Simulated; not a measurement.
# CO on Cu (Copper) (311), part 2 of 4

This session takes Cu (Copper) and sets out to prepare the clean (311) slab, then find where and how strongly CO adsorbs.

DFT PBE+D3(BJ), scalar-relativistic, plane waves, PAW. Earlier steps stand in the parts before.

## Step 4: CO at the top (Cu) site

The input, input.yaml:

```yaml
crystal:
  lattice:
    - [5.0393683997, 0.0, 0.0]
    - [-2.5196841998, 8.356847081, 0.0]
    - [0.0, 0.0, 26.5963817167]
  atoms:
    - { symbol: Cu, position: [0.1363636363, 0.7727272727, 0.3195923449] }
    - { symbol: Cu, position: [0.1363636364, 0.2727272727, 0.3195923449] }
    - { symbol: Cu, position: [0.6363636364, 0.7727272727, 0.3195923449] }
    - { symbol: Cu, position: [0.6363636364, 0.2727272727, 0.3195923449] }
    - { symbol: Cu, position: [0.2727272728, 0.5454545455, 0.3599887028] }
    - { symbol: Cu, position: [0.2727272728, 0.0454545455, 0.3599887028] }
    - { symbol: Cu, position: [0.7727272728, 0.5454545455, 0.3599887028] }
    - { symbol: Cu, position: [0.7727272728, 0.0454545455, 0.3599887028] }
    - { symbol: Cu, position: [0.4090909091, 0.3181818182, 0.4003850606] }
    - { symbol: Cu, position: [0.4090909091, 0.8181818182, 0.4003850606] }
    - { symbol: Cu, position: [0.9090909091, 0.3181818182, 0.4003850606] }
    - { symbol: Cu, position: [0.9090909091, 0.8181818182, 0.4003850606] }
    - { symbol: Cu, position: [0.5445859952, 0.088847554, 0.4419886877] }
    - { symbol: Cu, position: [0.5445859952, 0.588847554, 0.4419886877] }
    - { symbol: Cu, position: [0.0445859952, 0.088847554, 0.4419886877] }
    - { symbol: Cu, position: [0.0445859952, 0.588847554, 0.4419886877] }
    - { symbol: Cu, position: [0.6795283051, 0.8584726158, 0.4819149877] }
    - { symbol: Cu, position: [0.6795283051, 0.3584726158, 0.4819149877] }
    - { symbol: Cu, position: [0.1795283051, 0.8584726158, 0.4819149877] }
    - { symbol: Cu, position: [0.1795283051, 0.3584726158, 0.4819149877] }
    - { symbol: Cu, position: [0.8166775967, 0.632592163, 0.5248654101] }
    - { symbol: Cu, position: [0.8166775967, 0.132592163, 0.5248654101] }
    - { symbol: Cu, position: [0.3166775967, 0.632592163, 0.5248654101] }
    - { symbol: Cu, position: [0.3166775967, 0.132592163, 0.5248654101] }
    - { symbol: Cu, position: [0.9528020736, 0.4043976075, 0.5609185824] }
    - { symbol: Cu, position: [0.9528020736, 0.9043976075, 0.5609185824] }
    - { symbol: Cu, position: [0.4528020736, 0.4043976075, 0.5609185824] }
    - { symbol: Cu, position: [0.4528020736, 0.9043976075, 0.5609185824] }
    - { symbol: C, position: [0.4528020736, 0.9043976075, 0.6413806551] }
    - { symbol: O, position: [0.4528020736, 0.9043976075, 0.6846196195] }
basis:
  ecutwfc: 420
kpoints:
  mp_grid: { grid: [6, 4, 1] }
hamiltonian:
  xc: pbe
  dispersion: d3bj
scf:
  occupations: { method: gaussian, width: 0.1 }
output:
  forces: true
  eigenvalues: true
relax:
  adjacent_minimum: "off"
  f_tol: 0.03
  max_steps: 70
  constraints: [{ sites: [0, 1, 2, 3, 4, 5, 6, 7, 8, 9, 10, 11] }]
efield:
  axis: 3
  dipole_correction: true
```

Command:

```bash
$ dft run input.yaml --threads 8 --pin off --max-ram 22528MiB --backend cpu --events-out ev --progress --plain --runs-dir out
```

What it wrote:

```text
Warning: RAYON_NUM_THREADS=8 ignored (pool sized by the plan → 8); use --threads N
Engine: dft, aarch64-unknown-linux-gnu
Pseudopotentials: kind: paw
Pseudopotential: Cu, paw, valence charge 19, recommended cutoff 420 eV (normal), Cu.paw
Pseudopotential: C, paw, valence charge 4, recommended cutoff 420 eV (normal), C.paw
Pseudopotential: O, paw, valence charge 6, recommended cutoff 420 eV (normal), O.paw
Functional definition: PBE
  parameter kappa = 0.804
  parameter beta = 0.06672455060314922
  exchange = pbe_x(kappa = kappa, mu = beta*pi^2/3)
  correlation = pbe_c(beta = beta)
Crystal: 30 atoms, lattice volume = 1120.060 Å³
Basis set: ecut = 420 eV, 21963 PW (Γ), exchange–correlation on 72×120×360 points (8 copies of the dense FFT grid, shifted against one another)
Bands: 326, of which v1, the nominal top of the filled ones, is band 271 counted from 1 (270 counted from 0)
Symmetry: 1 space group operations
Space group: P1 (ITA 1), of the structure as read, at distance tolerance 1.0e-4 Å
k-points: 14 of 24 (time reversal used)
Non-local potential: Cu, projectors of the file, l = 0: 3, l = 1: 2, l = 2: 3, l = 3: 1
Non-local potential: C, projectors of the file, l = 0: 2, l = 1: 2, l = 2: 1
Non-local potential: O, projectors of the file, l = 0: 2, l = 1: 2, l = 2: 1
PAW form: soft (Blöchl's): semilocal exchange-correlation on the pseudo side does not see the compensation charge
PAW one-centre angular grid: Cu, 590 points (default); XC on 64 Gauss nodes
PAW one-centre angular grid: C, 110 points (default); XC on 64 Gauss nodes
PAW one-centre angular grid: O, 110 points (default); XC on 64 Gauss nodes
Initial density: superposition of atomic densities (neutral atoms: chi_scale 0, normalization atom), corrected by the library's trained network
Initial wavefunctions: pseudopotential atomic-orbital guess
Functional: x = pbe(κ = 0.804, μ = 0.2195149727645171), c = pbe(β = 0.06672455060314922)
SCF iter   1: F=—  HF=-186325.537417 eV  |F-HF|=—  |Δ(HF+E_count)|=         —  Δρ=2.72e-3  dr2=3.36e-1  ethr=1.77e-3  p=-0.148 e·Å  D=-2.39e-2 V/Å  ΔV_dip=0.63 eV  dr2_dipole=1.18e-1  V_vac-E_F(+/−)=4.87/4.23 eV  ⟨swp⟩=7.8  Hψ=19881  notcnv=0  defer=347
efield: sawtooth ramp at fractional position 0.9521 (placed from the atoms, in the widest stretch of the axis that holds none; the zero of the levels goes with the place), width 0.1000; the density the first Hamiltonian is built on has a dipole p = -0.148 e·Å; the dipole correction subtracts the counter field D = -2.39e-2 V/Å, which shifts the + side's vacuum level by +0.63 eV against the − side's; the planar-averaged density in the ramp window peaks in size at 1.1e-5 e/Å³
preconditioner: auto → LDOS  [metal: Δε(μ)=0.036 eV  Ē_g=8.106 eV  σ=0.100 eV  W_gap=0.20  n_scr=262 (ndim 8)  ℏωp=19.8 eV  f_vac=0.645  D(μ)=11.34/eV (n_scr^D=40)  β→1.0]
SCF iter   2: F=—  HF=-186325.578641 eV  |F-HF|=—  |Δ(HF+E_count)|=   4.12e-2  Δρ=4.80e-3  dr2=1.58e-1  ethr=6.20e-5  p=0.010 e·Å  D=1.54e-3 V/Å  ΔV_dip=-0.04 eV  dr2_dipole=8.01e-5  V_vac-E_F(+/−)=4.36/4.40 eV  ⟨swp⟩=2.0  Hψ=7590  notcnv=0  defer=625
SCF iter   3: F=—  HF=-186325.549897 eV  |F-HF|=—  |Δ(HF+E_count)|=   2.87e-2  Δρ=1.70e-3  dr2=1.86e-2  ethr=2.91e-5  p=0.001 e·Å  D=2.22e-4 V/Å  ΔV_dip=-0.01 eV  dr2_dipole=4.36e-4  V_vac-E_F(+/−)=4.40/4.40 eV  ⟨swp⟩=2.0  Hψ=6188  notcnv=0  defer=625
SCF iter   4: F=—  HF=-186325.545919 eV  |F-HF|=—  |Δ(HF+E_count)|=   3.98e-3  Δρ=4.26e-4  dr2=2.60e-3  ethr=3.44e-6  p=0.007 e·Å  D=1.06e-3 V/Å  ΔV_dip=-0.03 eV  dr2_dipole=1.38e-4  V_vac-E_F(+/−)=4.37/4.40 eV  ⟨swp⟩=3.3  Hψ=8307  notcnv=0  defer=625
SCF iter   5: F=—  HF=-186325.546049 eV  |F-HF|=—  |Δ(HF+E_count)|=   1.30e-4  Δρ=3.71e-4  dr2=1.32e-3  ethr=4.79e-7  p=0.011 e·Å  D=1.83e-3 V/Å  ΔV_dip=-0.05 eV  dr2_dipole=1.42e-5  V_vac-E_F(+/−)=4.36/4.41 eV  ⟨swp⟩=2.1  Hψ=7127  notcnv=0  defer=594
SCF iter   6: F=—  HF=-186325.545999 eV  |F-HF|=—  |Δ(HF+E_count)|=   4.97e-5  Δρ=9.69e-5  dr2=1.69e-4  ethr=2.43e-7  p=0.014 e·Å  D=2.22e-3 V/Å  ΔV_dip=-0.06 eV  dr2_dipole=2.95e-6  V_vac-E_F(+/−)=4.35/4.41 eV  ⟨swp⟩=2.3  Hψ=6764  notcnv=0  defer=561
SCF iter   7: F=—  HF=-186325.546053 eV  |F-HF|=—  |Δ(HF+E_count)|=   5.40e-5  Δρ=8.16e-5  dr2=6.61e-5  ethr=3.11e-8  p=0.014 e·Å  D=2.21e-3 V/Å  ΔV_dip=-0.06 eV  dr2_dipole=6.28e-7  V_vac-E_F(+/−)=4.36/4.42 eV  ⟨swp⟩=2.0  Hψ=6126  notcnv=0  defer=561
SCF iter   8: F=-186325.546065 eV  HF=-186325.546062 eV  |F-HF|=2.41e-6  |Δ(HF+E_count)|=   8.86e-6  Δρ=2.25e-5  dr2=8.25e-6  ethr=4.15e-9  p=0.014 e·Å  D=2.20e-3 V/Å  ΔV_dip=-0.06 eV  dr2_dipole=3.14e-7  V_vac-E_F(+/−)=4.36/4.42 eV  ⟨swp⟩=18.7  Hψ=27584  notcnv=0
SCF 1 converged in 8 iterations: F = -186325.546065 eV  dr2 = 8.25e-6
relax step   1: F+E_penalty+E_count = -186325.54606454 eV  Δ(F+E_penalty+E_count) = +0.000e0 eV  max|allowed force component| = 1.545e0 eV/Å  Δτ_max = 0.0000 Å  (8 SCF iters, dr2 threshold 2.25e-5 eV, accepted)
[... 13 lines left out ...]
relax step   2: F+E_penalty+E_count = -186325.71091032 eV  Δ(F+E_penalty+E_count) = -1.648e-1 eV  max|allowed force component| = 1.427e0 eV/Å  Δτ_max = 0.1096 Å  (7 SCF iters, dr2 threshold 1.00e-4 eV, accepted)
[... 11 lines left out ...]
relax step   3: F+E_penalty+E_count = -186325.71650247 eV  Δ(F+E_penalty+E_count) = -5.592e-3 eV  max|allowed force component| = 2.795e0 eV/Å  Δτ_max = 0.1994 Å  (8 SCF iters, dr2 threshold 1.00e-4 eV, accepted)
[... 10 lines left out ...]
relax step   4: F+E_penalty+E_count = -186325.87090878 eV  Δ(F+E_penalty+E_count) = -1.544e-1 eV  max|allowed force component| = 4.867e-1 eV/Å  Δτ_max = 0.2000 Å  (7 SCF iters, dr2 threshold 1.00e-4 eV, accepted)
[... 9 lines left out ...]
relax step   5: F+E_penalty+E_count = -186325.87285933 eV  Δ(F+E_penalty+E_count) = -1.951e-3 eV  max|allowed force component| = 7.244e-2 eV/Å  Δτ_max = 0.0276 Å  (6 SCF iters, dr2 threshold 1.48e-5 eV, accepted)
[... 11 lines left out ...]
relax step   6: F+E_penalty+E_count = -186325.87321108 eV  Δ(F+E_penalty+E_count) = -3.517e-4 eV  max|allowed force component| = 8.486e-3 eV/Å  Δτ_max = 0.0268 Å  (8 SCF iters, accepted)
SCF converged after 8 iterations
Free energy (F): -186325.873211 eV
Harris-Foulkes:  -186325.873211 eV  (|F-HF|=7.96e-8)
Internal energy: -186325.816234 eV  (E = F + TS)
E sigma→0 (E₀):  -186325.844723 eV
Entropy (-TS):   -0.056977 eV (-1.899 meV/atom)
Fermi energy:    2.006180 eV
Dipole field:    D = -0.006645 V/Å  (p = -0.041134 e·Å, saw-weighted, corrected)
Work function:   Φ+ = 4.5881 eV   Φ− = 4.4114 eV
Levels:          The Fermi level and band energies are counted from a zero that moves with the ramp; work functions are not
--- Per-component energies (eV) ---
  E_band       = -17959.157946
  E_kinetic    = 8654.870733
  E_local      = -1504563.783503  (includes V_loc(G=0)·N_el)
  E_nonlocal   = 11022.594903
  E_hartree    = 741522.061439
  E_xc         = -2613.837209
  E_vxc        = -3367.867649  (∫ρ·V_xc dr)
  E_paw        = -46844.655811  (= ΣΔE_a)
  E_vpaw       = -12743.653672  (= ΣTr[D̂ρ^β])
  E_aug_tail   = 0.009678  (compensation charges beyond the density's cutoff)
  E_efield     = 0.000137  (sawtooth field / dipole correction)
  E_vefield    = -5.432061  (∫n·V_field dr)
  E_ewald      = 606509.044428
  E_disp       = -12.121029  (pairwise vdW)
  E_smearing   = -0.056977  (= −TS)
  E_closure    = 0.000000  (closes the sum)
  Σ components = -186325.873211   (vs F -186325.873211, Δ=0.00e0)
--- Forces (eV/Å), atoms counted from 1 ---
  atom   1  Cu     0.03637956    -0.01525193     0.31420007
  atom   2  Cu    -0.00078194     0.02612913     0.29752620
  atom   3  Cu    -0.04169681    -0.01523955     0.31382276
  atom   4  Cu    -0.00444740     0.01968023     0.29054553
  atom   5  Cu     0.00298965     0.01047571    -0.27565863
  atom   6  Cu     0.03809551     0.01384764    -0.24748104
  atom   7  Cu    -0.00400822    -0.02286760    -0.30469932
  atom   8  Cu    -0.03558975     0.01571645    -0.24531489
  atom   9  Cu     0.01585398    -0.02325626    -0.05005969
  atom  10  Cu     0.00549106     0.00165404    -0.07761175
  atom  11  Cu    -0.01117662    -0.02321815    -0.04932375
  atom  12  Cu    -0.00061575     0.01725039     0.02852053
  atom  13  Cu     0.00018873    -0.00047803    -0.00423906
  atom  14  Cu    -0.00033699    -0.00083562    -0.00114869
  atom  15  Cu     0.00057052    -0.00001597     0.00245326
  atom  16  Cu     0.00047023    -0.00040984    -0.00092041
  atom  17  Cu     0.00145296    -0.00141693     0.00035122
  atom  18  Cu    -0.00000100    -0.00216064     0.00235032
  atom  19  Cu    -0.00061731    -0.00083919     0.00090094
  atom  20  Cu    -0.00012522     0.00308673    -0.00190964
  atom  21  Cu    -0.00008226     0.00211934     0.00848625
  atom  22  Cu     0.00215451    -0.00254538    -0.00061954
  atom  23  Cu     0.00026422     0.00232562    -0.00025432
  atom  24  Cu    -0.00295910    -0.00270561    -0.00172073
  atom  25  Cu     0.00049777     0.00325230     0.00084832
  atom  26  Cu     0.00088084    -0.00494793     0.00589444
  atom  27  Cu    -0.00085748     0.00322333     0.00074762
  atom  28  Cu    -0.00111849     0.00099518    -0.00260026
  atom  29  C     -0.00073009    -0.00129145    -0.00818837
  atom  30  O     -0.00014271    -0.00235012     0.00515166
  max |Σ_I F_I| component: 7.41e-5 eV/Å
--- Band table (eV; the first three rows and the last of 14) ---
  k-point 0: bands = ["-111.2724", "-110.7270", "-110.7118", "-110.7061", "-110.6777", "-110.6660", "-110.6619", "-110.6568", "-110.6561", "-110.6469", "-110.6248", "-110.6199", "-110.6194", "-110.4610", "-110.4555", "-110.4527", "-110.4495", "-110.4469", "-110.4464", "-110.4280", "-110.4253", "-110.1219", "-110.1138", "-110.1075", "-110.1029", "-110.0973", "-110.0749", "-110.0650", "-68.8207", "-68.5781", "-68.5019", "-68.1258", "-68.1127", "-68.1092", "-68.1016", "-68.0947", "-68.0899", "-68.0864", "-68.0847", "-68.0814", "-68.0776", "-68.0694", "-68.0667", "-68.0616", "-68.0579", "-68.0499", "-68.0396", "-68.0364", "-68.0331", "-68.0330", "-68.0281", "-68.0210", "-68.0178", "-68.0147", "-68.0137", "-68.0116", "-68.0063", "-68.0041", "-67.9977", "-67.9923", "-67.9922", "-67.9852", "-67.9819", "-67.9802", "-67.9790", "-67.9762", "-67.9680", "-67.8737", "-67.8655", "-67.8613", "-67.8603", "-67.8558", "-67.8545", "-67.8503", "-67.8496", "-67.8495", "-67.8473", "-67.8346", "-67.8302", "-67.8068", "-67.8017", "-67.7998", "-67.7975", "-67.7918", "-67.7899", "-67.7876", "-67.7873", "-67.7830", "-67.7828", "-67.7649", "-67.7568", "-67.5622", "-67.5605", "-67.5397", "-67.5324", "-67.5211", "-67.5035", "-67.4984", "-67.4968", "-67.4946", "-67.4743", "-67.4690", "-67.4664", "-67.4631", "-67.4576", "-67.4559", "-67.4525", "-67.4504", "-67.4503", "-67.4409", "-67.4249", "-67.4140", "-22.5752", "-8.0870", "-7.0834", "-5.7775", "-5.3145", "-5.3095", "-5.3039", "-4.9949", "-4.9145", "-3.8101", "-3.6569", "-3.5194", "-3.1329", "-3.0708", "-3.0611", "-2.9032", "-2.8162", "-2.8116", "-2.7502", "-2.6462", "-2.6020", "-2.5923", "-2.4690", "-2.4128", "-2.4049", "-2.3922", "-2.3370", "-2.3141", "-2.2974", "-2.2791", "-2.2424", "-2.2407", "-2.2049", "-2.0706", "-1.9728", "-1.9668", "-1.9041", "-1.8993", "-1.8713", "-1.8370", "-1.8065", "-1.7882", "-1.6842", "-1.6341", "-1.6050", "-1.5483", "-1.5439", "-1.5341", "-1.4737", "-1.3826", "-1.3665", "-1.3256", "-1.2803", "-1.2754", "-1.2522", "-1.2469", "-1.2278", "-1.1818", "-1.1555", "-1.1269", "-1.1075", "-1.0933", "-1.0639", "-1.0363", "-1.0108", "-0.9989", "-0.9942", "-0.9797", "-0.9748", "-0.9254", "-0.9110", "-0.9074", "-0.8712", "-0.8657", "-0.8636", "-0.8554", "-0.8310", "-0.8236", "-0.8176", "-0.7896", "-0.7580", "-0.7192", "-0.7076", "-0.6794", "-0.6666", "-0.6427", "-0.6342", "-0.6088", "-0.5505", "-0.4507", "-0.4311", "-0.4179", "-0.4095", "-0.3807", "-0.3725", "-0.3665", "-0.3049", "-0.2721", "-0.2612", "-0.2424", "-0.2318", "-0.2016", "-0.1788", "-0.1700", "-0.1327", "-0.1195", "-0.1172", "-0.0855", "-0.0696", "-0.0317", "-0.0309", "0.0139", "0.0142", "0.0348", "0.0865", "0.1201", "0.1471", "0.1613", "0.1726", "0.2153", "0.2355", "0.2448", "0.2574", "0.2604", "0.3057", "0.3177", "0.3198", "0.3362", "0.3520", "0.3585", "0.3665", "0.3718", "0.3788", "0.3824", "0.4039", "0.4282", "0.4289", "0.4362", "0.4500", "0.4563", "0.4746", "0.4765", "0.4857", "0.5018", "0.5214", "0.5445", "0.5690", "0.5801", "0.6076", "0.6125", "0.6558", "0.6712", "0.8265", "1.2036", "1.5824", "1.6301", "1.6361", "2.0163", "2.0289", "2.0576", "2.2789", "2.3351", "2.4250", "2.9972", "3.2389", "3.2629", "3.6166", "3.7821", "4.0198", "4.1824", "4.4089", "4.4826", "4.5553", "4.9689", "5.1058", "5.4574", "5.5494", "5.6276", "5.7884", "6.1567", "6.1946", "6.3924", "6.4319", "6.8264", "6.9260", "6.9754", "7.1702", "7.2612", "7.5585", "7.7842", "7.9197", "7.9327", "7.9555", "7.9943", "8.0354", "8.1734", "8.3344", "8.4877", "8.6224", "8.6640", "8.7066", "8.7966", "9.0691", "9.1916", "9.3177", "9.5034", "9.6478", "9.7316", "9.9243", "10.2257", "10.2841", "10.3290", "10.4384", "10.5242"]
[... 3 lines left out ...]
--- Relaxed structure (6 steps of the walk, 6 accepted, 0 SCFs on fresh bases) ---
  F+E_penalty+E_count = -186325.87321108 eV   max|allowed force component| = 8.486e-3 eV/Å
  atoms:
    - { symbol: Cu, position: [0.13636363629999998, 0.7727272726999999, 0.31959234489999994] }
    - { symbol: Cu, position: [0.1363636364, 0.2727272727, 0.31959234489999994] }
    - { symbol: Cu, position: [0.6363636363999999, 0.7727272726999999, 0.31959234489999994] }
    - { symbol: Cu, position: [0.6363636364, 0.2727272727, 0.31959234489999994] }
    - { symbol: Cu, position: [0.2727272727999999, 0.5454545454999999, 0.35998870279999995] }
    - { symbol: Cu, position: [0.2727272727999999, 0.04545454549999999, 0.35998870279999995] }
    - { symbol: Cu, position: [0.7727272727999999, 0.5454545454999999, 0.35998870279999995] }
    - { symbol: Cu, position: [0.7727272727999999, 0.04545454549999999, 0.35998870279999995] }
    - { symbol: Cu, position: [0.4090909090999999, 0.3181818182, 0.40038506059999995] }
    - { symbol: Cu, position: [0.40909090909999996, 0.8181818181999999, 0.40038506059999995] }
    - { symbol: Cu, position: [0.9090909090999999, 0.3181818182, 0.40038506059999995] }
    - { symbol: Cu, position: [0.9090909091, 0.8181818181999999, 0.40038506059999995] }
    - { symbol: Cu, position: [0.5443979241246787, 0.08844351868030093, 0.44218547573685457] }
    - { symbol: Cu, position: [0.5453750237255544, 0.5893019238340259, 0.4418350795417664] }
    - { symbol: Cu, position: [0.04414489186497725, 0.08797690328686746, 0.4416171367019215] }
    - { symbol: Cu, position: [0.04434771559687073, 0.5892659624872633, 0.44184056444027175] }
    - { symbol: Cu, position: [0.6770347341811982, 0.85843133326317, 0.4825985270059343] }
    - { symbol: Cu, position: [0.6800322760943793, 0.359158955085333, 0.481740879258999] }
    - { symbol: Cu, position: [0.18221137993991354, 0.8584648332167778, 0.4825664606807508] }
    - { symbol: Cu, position: [0.17964436251512342, 0.3584629617539607, 0.48151730714847] }
    - { symbol: Cu, position: [0.8169643096968633, 0.6326932148708337, 0.5246944724068482] }
    - { symbol: Cu, position: [0.8174132089277736, 0.1332572764984368, 0.5241281447974518] }
    - { symbol: Cu, position: [0.31578134578222955, 0.6306887678573181, 0.5243739833088384] }
    - { symbol: Cu, position: [0.31693447564857946, 0.13334111012295988, 0.524113328178357] }
    - { symbol: Cu, position: [0.9529750134640508, 0.40424480129530904, 0.5608363523881732] }
    - { symbol: Cu, position: [0.953250586853827, 0.9045038237818369, 0.5608733871007748] }
    - { symbol: Cu, position: [0.45308272194737853, 0.40435569727816584, 0.5608034735445008] }
    - { symbol: Cu, position: [0.4525221931025284, 0.9026594752426323, 0.5635900675549854] }
    - { symbol: C, position: [0.4537310925481111, 0.9120476641160472, 0.6323051289981001] }
    - { symbol: O, position: [0.45603889494905636, 0.9209801377479886, 0.6753702483089575] }
```

Wall time 15 min (8 threads of Arm Neoverse V1, shared host); peak memory 13 GiB.

Step by step:

```
step  E - E(step 1) (eV/cell)  largest force component (eV/Å)
   1                   0.0000                          1.5445
   2                  -0.1648                          1.4265
   3                  -0.1704                          2.7954
   4                  -0.3248                          0.4867
   5                  -0.3268                          0.0724
   6                  -0.3271                          0.0085
```

Step 1 is the start.

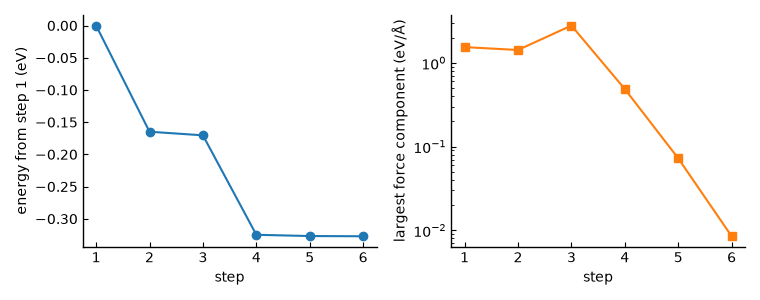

Energy and largest force along the relaxation.

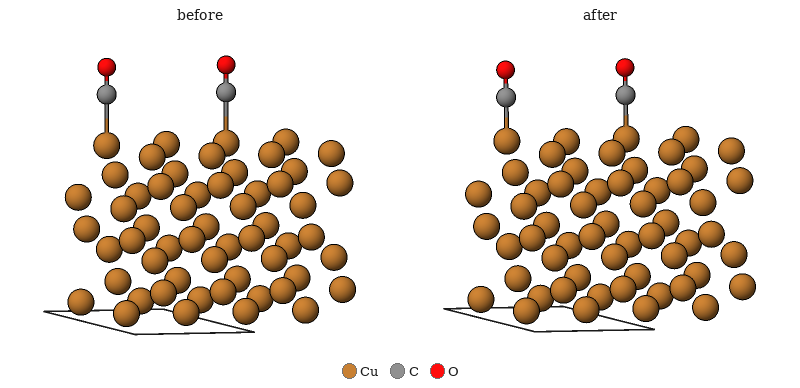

The structure before (left) and after (right) the relaxation, drawn at the same scale.

From the log: work function 4.59 eV (top face), 4.41 eV (bottom face); dipole along +c -0.041 e·Å per cell.

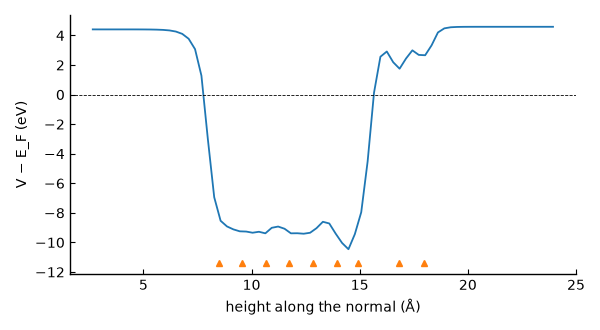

Plane-averaged electrostatic potential energy of an electron across the slab, counted from the Fermi level; triangles mark the atomic planes. The flat parts are the vacuum levels.

(Continued in part 3 of 4.)
